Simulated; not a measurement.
# KBr: vibrational heat capacity

KBr, cubic, space group Fm3̄m (No. 225), with a = 6.372 Å. The phonons behind the curve were computed with LDA from displaced atoms in supercells that cover a 6 × 6 × 6 mesh of wavevectors, at the computed lattice constants.

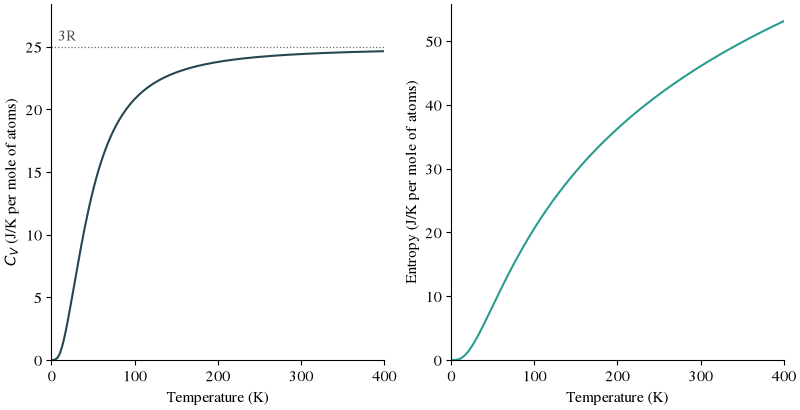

At 300 K the heat capacity is 24.4 J/K per mole of atoms, 98 % of the classical 3R = 24.9. Half of 3R is reached at 46 K and 90 % at 133 K. The highest phonon frequency is 172 cm⁻¹, which corresponds to 248 K: far below that temperature the stiffest modes are hardly excited. The vibrational entropy at 300 K is 46.0 J/K per mole of atoms. All of this is harmonic, at constant volume.

Measured cost: 52 s on 1 × NVIDIA GB200 with 18 threads of Arm Neoverse V2, shared host (finite-displacement phonons and thermal conductivity, LDA, KBr, 2 atoms in the unit cell, k-mesh 6×6×6, cutoff 420 eV, q-mesh 6×6×6, third-order supercell 3×3×3, dense mesh 17×17×17).
